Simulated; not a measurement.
## Molecular dynamics, with input and output: C6MnN6S6 (charge −2)

- system: C6MnN6S6, charge −2, multiplicity 4
- method: UKS PBE-d3bj/6-31G*

The geometry comes from this level: PBE-D4/def2-SVP. Figures and captions count atoms from 1; the log counts them from 0 in places.

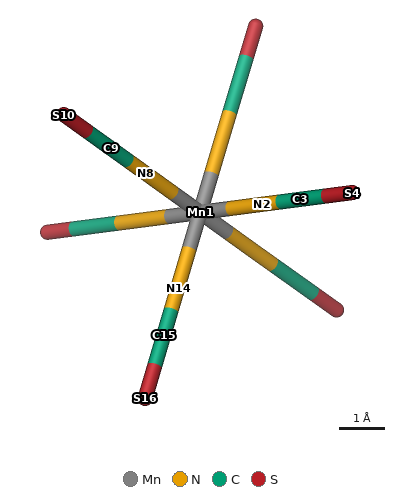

Fig. 1: The structure as given in the input (stick view, seen at a tilt; atoms are numbered from 1 in the order of the input). Sticks mark near contacts. Bond lengths as drawn: C–N 1.19 Å, C–S 1.62 Å and Mn–N 1.91 Å.

Input
```yaml
crystal:
  periodic: [false, false, false]
  atoms:
    - {symbol: Mn, position_ang: [-0.000544, 0.000395, -0.002584]}
    - {symbol: N, position_ang: [-0.007226, -0.002405, 1.905291]}
    - {symbol: C, position_ang: [-0.016295, -0.006158, 3.097830]}
    - {symbol: S, position_ang: [-0.027745, -0.010953, 4.720566]}
    - {symbol: N, position_ang: [0.006219, 0.003264, -1.910892]}
    - {symbol: C, position_ang: [0.016593, 0.007001, -3.103420]}
    - {symbol: S, position_ang: [0.029548, 0.011781, -4.726175]}
    - {symbol: N, position_ang: [1.907509, -0.001030, 0.002430]}
    - {symbol: C, position_ang: [3.100086, -0.002736, 0.001148]}
    - {symbol: S, position_ang: [4.722875, -0.005248, 0.000119]}
    - {symbol: N, position_ang: [-1.908688, 0.001576, -0.007695]}
    - {symbol: C, position_ang: [-3.101259, 0.001105, -0.002709]}
    - {symbol: S, position_ang: [-4.724048, 0.000870, 0.002631]}
    - {symbol: N, position_ang: [0.000899, 1.908516, 0.000305]}
    - {symbol: C, position_ang: [0.002070, 3.101088, 0.003978]}
    - {symbol: S, position_ang: [0.003657, 4.723883, 0.008592]}
    - {symbol: N, position_ang: [-0.001716, -1.907688, -0.003912]}
    - {symbol: C, position_ang: [-0.001138, -3.100247, 0.003230]}
    - {symbol: S, position_ang: [-0.000778, -4.723022, 0.011257]}
basis:
  gaussian: {orbitals: "6-31G*"}
total_charge: -2
magnetization: {spin_polarized: true, initial_magnetization: 3}
hamiltonian: {xc: {name: PBE}, dispersion: d3bj}
md: {timestep: 2 fs, n_steps: 15, ensemble: nvt_langevin, temperature: 500, initial_velocities: maxwell_boltzmann, friction: 0.01, seed: 281}
scf: {omitted_lower_state_checks: [starts]}
```

Run on 2 CPU threads, shared host.

Launched with:
```bash
dft run in.yaml --threads 2 --pin off --events-out ev --progress --plain --max-ram 32768MiB --backend cuda --devices 0, --max-vram 18GiB
```

Output
```
Functional definition: PBE
  name "PBE"
  cite "Perdew, Burke & Ernzerhof, Phys. Rev. Lett. 77, 3865 (1996) doi:10.1103/PhysRevLett.77.3865"
  parent pbe
  parameter kappa = 0.804
  parameter beta = 0.06672455060314922
  exchange = pbe_x(kappa = kappa, mu = beta*pi^2/3)
  correlation = pbe_c(beta = beta)
these checks for a lower state are left out or cut short: starts
3634 factors; their error is unknown
mean field evaluation 1: about -111370.0361 eV, gradient 1.4e2 eV
mean field evaluation 2: about -110400.4066 eV, gradient 5.3e2 eV
mean field evaluation 4: about -110930.4048 eV, gradient 3.4e2 eV
mean field evaluation 8: about -111444.9580 eV, gradient 2.1e0 eV
mean field -111444.81690305 eV, -4095.5214811771 hartree, gradient 2.4e-5 eV, S^2 3.769868; 0 other end points of the search recorded, 0 dependent functions left out
the calculation of the forces begins
reference -111444.81698226 eV, -4095.5214840880 hartree; 102, 99 occupied and 228, 231 virtual orbitals, 3634 factors
md step     0: t =     0.00 fs  T =   473.7 K  F+E_penalty+E_count = -111445.67351301 eV  E_kin = 1.163340 eV  (61 SCF iters)
these checks for a lower state are left out or cut short: starts, cluster_reference, orbital_swaps, neighbouring_geometries, increment
3634 factors; their error is unknown
mean field evaluation 16: about -111444.8050 eV, gradient 1.6e-1 eV
mean field -111444.63652509 eV, -4095.5148524093 hartree, gradient 2.1e-5 eV, S^2 3.769935; 0 other end points of the search recorded, 0 dependent functions left out
[... from here on the field's lines of each further geometry are left out, up to the last ...]
md step     1: t =     2.00 fs  T =   436.2 K  F+E_penalty+E_count = -111445.49216190 eV  E_kin = 1.071169 eV  (46 SCF iters, 9 dispersion substeps)
md step     2: t =     4.00 fs  T =   404.2 K  F+E_penalty+E_count = -111445.31233152 eV  E_kin = 0.992674 eV  (46 SCF iters, 9 dispersion substeps)
md step     3: t =     6.00 fs  T =   439.4 K  F+E_penalty+E_count = -111445.40858786 eV  E_kin = 1.079179 eV  (45 SCF iters, 9 dispersion substeps)
md step     4: t =     8.00 fs  T =   444.9 K  F+E_penalty+E_count = -111445.50005048 eV  E_kin = 1.092767 eV  (45 SCF iters, 9 dispersion substeps)
md step     5: t =    10.00 fs  T =   354.6 K  F+E_penalty+E_count = -111445.24277737 eV  E_kin = 0.870933 eV  (46 SCF iters, 9 dispersion substeps)
md step     6: t =    12.00 fs  T =   282.7 K  F+E_penalty+E_count = -111445.02187381 eV  E_kin = 0.694378 eV  (45 SCF iters, 9 dispersion substeps)
md step     7: t =    14.00 fs  T =   292.8 K  F+E_penalty+E_count = -111445.14911281 eV  E_kin = 0.719193 eV  (47 SCF iters, 9 dispersion substeps)
md step     8: t =    16.00 fs  T =   263.6 K  F+E_penalty+E_count = -111445.13267833 eV  E_kin = 0.647496 eV  (48 SCF iters, 9 dispersion substeps)
md step     9: t =    18.00 fs  T =   191.8 K  F+E_penalty+E_count = -111444.91942734 eV  E_kin = 0.471064 eV  (48 SCF iters, 9 dispersion substeps)
md step    10: t =    20.00 fs  T =   181.9 K  F+E_penalty+E_count = -111444.87671207 eV  E_kin = 0.446723 eV  (46 SCF iters, 9 dispersion substeps)
md step    11: t =    22.00 fs  T =   286.5 K  F+E_penalty+E_count = -111445.08206793 eV  E_kin = 0.703565 eV  (47 SCF iters, 9 dispersion substeps)
md step    12: t =    24.00 fs  T =   316.9 K  F+E_penalty+E_count = -111445.17008257 eV  E_kin = 0.778225 eV  (48 SCF iters, 9 dispersion substeps)
md step    13: t =    26.00 fs  T =   279.1 K  F+E_penalty+E_count = -111445.05422795 eV  E_kin = 0.685421 eV  (46 SCF iters, 9 dispersion substeps)
md step    14: t =    28.00 fs  T =   339.7 K  F+E_penalty+E_count = -111445.12845666 eV  E_kin = 0.834249 eV  (45 SCF iters, 9 dispersion substeps)
the calculation of the forces begins
reference -111444.42273222 eV, -4095.5069956662 hartree; 102, 99 occupied and 228, 231 virtual orbitals, 3634 factors
these checks for a lower state are left out or cut short: starts
3634 factors; their error is unknown
mean field -111444.42265301 eV, -4095.5069927553 hartree, gradient 2.6e-5 eV, S^2 3.773497; 0 other end points of the search recorded, 0 dependent functions left out
the calculation of the forces begins
reference -111444.42273222 eV, -4095.5069956662 hartree; 102, 99 occupied and 228, 231 virtual orbitals, 3634 factors
md step    15: t =    30.00 fs  T =   384.0 K  F+E_penalty+E_count = -111445.27242631 eV  E_kin = 0.943150 eV  (21 SCF iters, 9 dispersion substeps)
```

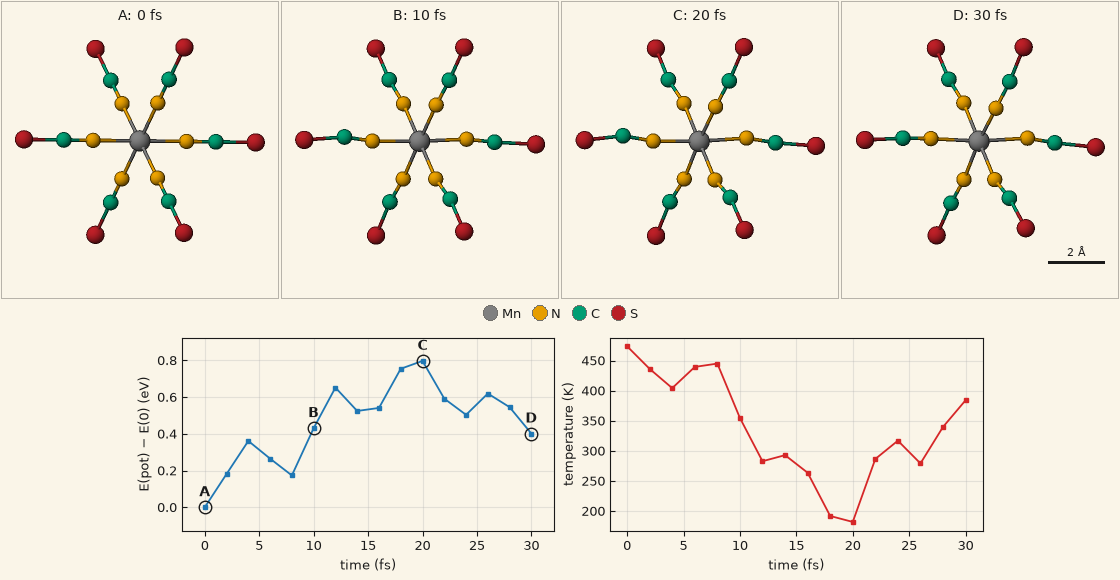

Fig. 2: Frames of the molecular dynamics (ball-and-stick, seen at a tilt) above the curves, on which the letters mark them. The trajectory kept here has 16 frames over 30 fs. The temperature starts at 474 K, ranges from 182 to 474 K and averages 280 K over the second half. The potential energy ends 0.401 eV above its first value. After an unweighted best fit of the last frame on the first, the root-mean-square displacement is 0.13 Å, and N17 has moved furthest (0.31 Å).

```
Total energy: -111445.27250552 eV, -4095.5382242589 hartree
Atom 0 at     0.038944    -0.010468    -0.000761 Å, force    -0.754569     0.457503    -0.664251 eV/Å
Atom 1 at     0.066269     0.103686     1.875104 Å, force    -0.132272    -0.146286     0.174174 eV/Å
Atom 2 at    -0.008443    -0.104002     3.050594 Å, force     0.166102     0.536235    -0.186885 eV/Å
Atom 3 at    -0.042100    -0.155634     4.668332 Å, force    -0.063709    -0.223427     0.238659 eV/Å
Atom 4 at    -0.060696    -0.056714    -1.933408 Å, force     0.644912    -0.278016    -0.149209 eV/Å
Atom 5 at     0.105750    -0.088976    -3.123211 Å, force    -0.755492     0.100548     1.252636 eV/Å
Atom 6 at     0.029432    -0.095671    -4.731834 Å, force     0.283048    -0.039570    -0.718227 eV/Å
Atom 7 at     1.931074     0.015411    -0.138162 Å, force    -0.501849     0.168918     0.096783 eV/Å
Atom 8 at     3.118237    -0.052476    -0.081629 Å, force    -0.181851     0.137364     0.214804 eV/Å
Atom 9 at     4.724767    -0.078372     0.060070 Å, force     0.537322    -0.077024    -0.085668 eV/Å
Atom 10 at    -1.939707    -0.094837    -0.088905 Å, force     1.882592     0.016416     0.266039 eV/Å
Atom 11 at    -3.105824     0.090524    -0.049527 Å, force    -1.701092    -0.204240     0.339846 eV/Å
Atom 12 at    -4.747895     0.160435     0.086306 Å, force     0.544806     0.141835    -0.178277 eV/Å
Atom 13 at    -0.116321     1.968101    -0.067653 Å, force     0.393981     0.616787    -0.130333 eV/Å
Atom 14 at    -0.054138     3.175015    -0.100591 Å, force    -0.263658    -1.884266     0.116385 eV/Å
Atom 15 at    -0.080899     4.792597    -0.118300 Å, force     0.084429     0.396039    -0.033574 eV/Å
Atom 16 at     0.160603    -1.913028     0.278024 Å, force    -0.633777    -1.019886    -0.763340 eV/Å
Atom 17 at    -0.008618    -3.104275     0.132882 Å, force     0.653863     1.807139     0.242452 eV/Å
Atom 18 at    -0.015953    -4.711495     0.021069 Å, force    -0.202784    -0.506068    -0.032013 eV/Å
Dipole moment:     0.219705    -0.143249     0.071032 e Å
Checks for a lower state left out: starts
```

Trajectory as extended XYZ (Å, eV, eV/Å), 5 of the 16 frames kept, from step=0 to step=15
```
19
Properties=species:S:1:pos:R:3:forces:R:3 step=0 time_fs=0.0 energy=-111445.67351 temperature=473.7
Mn   -0.0005    0.0004   -0.0026    0.0000   0.0001  -0.0010
N    -0.0072   -0.0024    1.9053    0.0014   0.0008  -0.1283
C    -0.0163   -0.0062    3.0978    0.0018   0.0006  -0.1996
S    -0.0277   -0.0110    4.7206   -0.0010  -0.0003   0.1984
N     0.0062    0.0033   -1.9109   -0.0012  -0.0009   0.1306
C     0.0166    0.0070   -3.1034   -0.0022  -0.0006   0.2001
S     0.0295    0.0118   -4.7262    0.0011   0.0004  -0.1987
N     1.9075   -0.0010    0.0024   -0.1292   0.0004   0.0009
C     3.1001   -0.0027    0.0011   -0.2000  -0.0005   0.0004
S     4.7229   -0.0052    0.0001    0.1987   0.0002   0.0003
N    -1.9087    0.0016   -0.0077    0.1295  -0.0004   0.0002
C    -3.1013    0.0011   -0.0027    0.2002   0.0006  -0.0012
S    -4.7240    0.0009    0.0026   -0.1987  -0.0002  -0.0001
N     0.0009    1.9085    0.0003   -0.0005  -0.1295  -0.0002
C     0.0021    3.1011    0.0040   -0.0001  -0.1998  -0.0007
S     0.0037    4.7239    0.0086    0.0001   0.1985   0.0005
N    -0.0017   -1.9077   -0.0039    0.0004   0.1293  -0.0001
C    -0.0011   -3.1002    0.0032   -0.0006   0.1999  -0.0022
S    -0.0008   -4.7230    0.0113    0.0002  -0.1986   0.0007
19
Properties=species:S:1:pos:R:3:forces:R:3 step=4 time_fs=8.0 energy=-111445.50005 temperature=444.9
Mn    0.0092    0.0071    0.0084   -0.1364  -0.1253  -0.4840
N     0.0309    0.0500    1.8928   -0.3139  -0.3653   1.0941
C    -0.0345   -0.0838    3.0884    0.2861   0.6153  -1.0167
S    -0.0210   -0.0440    4.7123   -0.0975  -0.2210   0.0606
N    -0.0446    0.0072   -1.9224    0.5144  -0.2159   0.1114
C     0.0766   -0.0242   -3.1121   -0.5177   0.1323   0.4711
S     0.0270   -0.0121   -4.7340    0.2102  -0.0525  -0.2540
N     1.9007    0.0317    0.0023    0.5071  -0.1432  -0.3479
C     3.0933   -0.0572   -0.0698   -0.2270   0.4330   0.5230
S     4.7240   -0.0122    0.0302   -0.2097  -0.1793  -0.2301
N    -1.9009   -0.0364   -0.0633   -0.7189   0.1123   0.2753
C    -3.0984    0.0434   -0.0338    0.2264  -0.2489   0.0769
S    -4.7417    0.0569    0.0237    0.5934   0.0774  -0.0686
N    -0.0476    1.9246   -0.0181    0.1780  -0.8469  -0.0743
C     0.0138    3.1089   -0.0361   -0.2736   0.9491   0.1420
S    -0.0296    4.7473   -0.0054    0.1360  -0.3232  -0.0709
N     0.0929   -1.9217    0.0975   -0.2871   0.7801  -0.2622
C     0.0063   -3.1073    0.0476    0.2350  -0.0282   0.0893
S     0.0061   -4.7272    0.0334   -0.1049  -0.3498  -0.0349
19
Properties=species:S:1:pos:R:3:forces:R:3 step=8 time_fs=16.0 energy=-111445.13268 temperature=263.6
Mn    0.0254    0.0049    0.0109   -0.7506  -0.0564  -0.5141
N     0.0531    0.0977    1.8946   -0.3907  -0.4992   0.0845
C    -0.0450   -0.1296    3.0645    0.3900   0.8629   0.3386
S    -0.0191   -0.0773    4.6971   -0.1643  -0.3733  -0.1559
N    -0.0832    0.0034   -1.9267    1.0203  -0.3885  -0.3024
C     0.1318   -0.0512   -3.1096   -1.0726   0.2524   0.4996
S     0.0190   -0.0310   -4.7408    0.4184  -0.0943   0.1149
N     1.8879    0.0426   -0.0012    2.4658  -0.3281  -0.7343
C     3.0925   -0.0939   -0.1230   -1.4332   0.8121   1.0471
S     4.7271   -0.0286    0.0515   -0.6140  -0.2702  -0.4177
N    -1.9089   -0.0702   -0.0921   -1.2303   0.2841   0.4624
C    -3.1070    0.0791   -0.0426    0.7437  -0.5403   0.0723
S    -4.7537    0.1031    0.0420    0.7334   0.1446  -0.0991
N    -0.0963    1.9116   -0.0259    0.5319   2.2443  -0.2823
C     0.0083    3.1229   -0.0787   -0.6321  -1.0388   0.3661
S    -0.0539    4.7857   -0.0417    0.2168  -1.2469  -0.1336
N     0.1524   -1.9099    0.1789   -0.6079  -0.8029  -0.5380
C     0.0097   -3.1034    0.0799    0.5466   0.8702   0.2335
S     0.0154   -4.7343    0.0382   -0.1712   0.1682  -0.0415
19
Properties=species:S:1:pos:R:3:forces:R:3 step=11 time_fs=22.0 energy=-111445.08207 temperature=286.5
Mn    0.0314   -0.0025    0.0100   -0.9762   0.1569  -0.7018
N     0.0575    0.1047    1.8863   -0.3127  -0.3750  -0.2288
C    -0.0421   -0.1342    3.0502    0.3461   0.7758   0.7967
S    -0.0255   -0.1056    4.6856   -0.1570  -0.3608  -0.2554
N    -0.0854   -0.0087   -1.9435    0.7571  -0.3560   1.5717
C     0.1353   -0.0741   -3.1074   -0.8326   0.2126  -1.0506
S     0.0247   -0.0562   -4.7371    0.4361  -0.1120  -0.0510
N     1.8893    0.0409   -0.0384    2.8799  -0.2959  -0.5912
C     3.1030   -0.0908   -0.1263   -2.2024   0.7584   0.9289
S     4.7253   -0.0469    0.0592   -0.3111  -0.2244  -0.3699
N    -1.9147   -0.0912   -0.0928   -2.2775   0.4842   0.4570
C    -3.1255    0.0841   -0.0485    2.3902  -0.7350   0.1068
S    -4.7556    0.1313    0.0583    0.3269   0.1460  -0.1197
N    -0.1148    1.9409   -0.0441    0.4137  -0.3542  -0.1733
C    -0.0100    3.1275   -0.0969   -0.4424   1.2484   0.2460
S    -0.0602    4.7996   -0.0753    0.2053  -1.3356  -0.1130
N     0.1680   -1.9250    0.2246   -0.4751   0.8159  -0.5415
C     0.0087   -3.0988    0.0984    0.4227  -0.6514   0.1335
S     0.0047   -4.7319    0.0330   -0.1910   0.2020  -0.0443
19
Properties=species:S:1:pos:R:3:forces:R:3 step=15 time_fs=30.0 energy=-111445.27243 temperature=384.0
Mn    0.0389   -0.0105   -0.0008   -0.7546   0.4575  -0.6643
N     0.0663    0.1037    1.8751   -0.1323  -0.1463   0.1742
C    -0.0084   -0.1040    3.0506    0.1661   0.5362  -0.1869
S    -0.0421   -0.1556    4.6683   -0.0637  -0.2234   0.2387
N    -0.0607   -0.0567   -1.9334    0.6449  -0.2780  -0.1492
C     0.1057   -0.0890   -3.1232   -0.7555   0.1005   1.2526
S     0.0294   -0.0957   -4.7318    0.2830  -0.0396  -0.7182
N     1.9311    0.0154   -0.1382   -0.5018   0.1689   0.0968
C     3.1182   -0.0525   -0.0816   -0.1819   0.1374   0.2148
S     4.7248   -0.0784    0.0601    0.5373  -0.0770  -0.0857
N    -1.9397   -0.0948   -0.0889    1.8826   0.0164   0.2660
C    -3.1058    0.0905   -0.0495   -1.7011  -0.2042   0.3398
S    -4.7479    0.1604    0.0863    0.5448   0.1418  -0.1783
N    -0.1163    1.9681   -0.0677    0.3940   0.6168  -0.1303
C    -0.0541    3.1750   -0.1006   -0.2637  -1.8843   0.1164
S    -0.0809    4.7926   -0.1183    0.0844   0.3960  -0.0336
N     0.1606   -1.9130    0.2780   -0.6338  -1.0199  -0.7633
C    -0.0086   -3.1043    0.1329    0.6539   1.8071   0.2425
S    -0.0160   -4.7115    0.0211   -0.2028  -0.5061  -0.0320
```

Summary

```tsv
quantity	value
outcome	finished
mean temperature over the second half	280 K
trajectory	15 steps, 30 fs
ensemble	nvt_langevin
temperature in the input	500 K
time step	2 fs
potential energy (last step)	−111445.2725 eV
mean-field energy (last step)	−111444.4227 eV
dispersion energy (last step)	−0.8498 eV
⟨S²⟩ (last step)	3.773
SCF solution under orbital rotations (last step)	stable
largest force (length of the vector) (last step)	1.937 eV/Å
wall time	1.8 min (CPU time 1.8 min)
peak memory	1.1 GiB
```

Notes

A multiply charged ion in the gas phase: its levels are not those in solution or in a crystal. So short a trajectory is not equilibrated. The logged temperature at the start can lie below the typed one, since it is counted over all degrees of freedom. The temperature stays far from the 500 K of the thermostat over the second half: the run isn't equilibrated.

Hardware used: one NVIDIA H100 GPU, with 2 threads of AMD EPYC 7R13. The machine and GPU were shared with other jobs. The program was a development build.
